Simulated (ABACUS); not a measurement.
System: Na, space group Im-3m (No. 229).

Structure:
```
CELL_PARAMETERS angstrom
-2.14100 2.14100 2.14100
2.14100 -2.14100 2.14100
2.14100 2.14100 -2.14100
ATOMIC_POSITIONS crystal
Na 0.00000 0.00000 0.00000
```

Computed with ABACUS 3.10.1: DFT in plane waves or numerical atomic orbitals with pseudopotentials, no spin polarisation; energies at scaled volumes of the given cell, shape and fractions fixed, counted from the fit's minimum, third-order Birch-Murnaghan fit. Level: PBE.

```csv
setting,value
k mesh,6×6×6
occupations,Fermi–Dirac
smearing width,0.05 eV
potentials,SPMS ONCV 1.0 PBE
wave cutoff,1211 eV
density cutoff,4844 eV
program settings,basis pw
```

Describe the result: the energy and pressure against volume. The volume takes the values 36.90, 38.47, 40.04, 41.61 Å³/atom.

A third-order Birch–Murnaghan fit gives V0 = 37.91 Å³/atom, B0 = 7.5 GPa and B′ = 3.7. The energy is 0.65 meV/atom at volume 36.90 Å³/atom and 7.30 meV/atom at 41.61 Å³/atom; the lowest computed point is at volume 38.47 Å³/atom (0.19 meV/atom). The pressure falls from 0.21 GPa at volume 36.90 Å³/atom to −0.58 GPa at 41.61 Å³/atom, and changes sign near 38.0 Å³/atom.

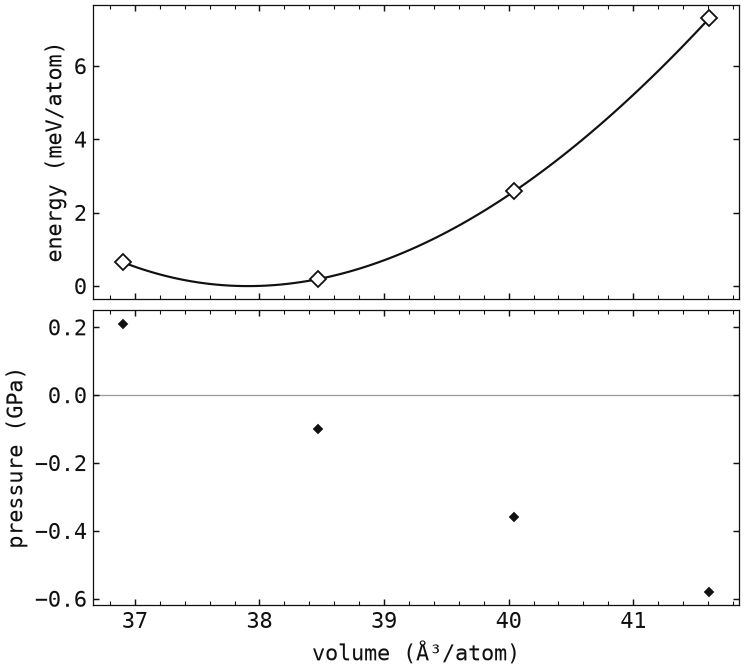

Keep in mind: coarse k mesh.

Run times: 4 of the runs behind this (PBE equation of state) took 4.9 to 5.1 s of wall time each, on 4 MPI ranks of AMD EPYC 7R43 (Zen 3). The hosts were shared with other jobs, which can slow a run.
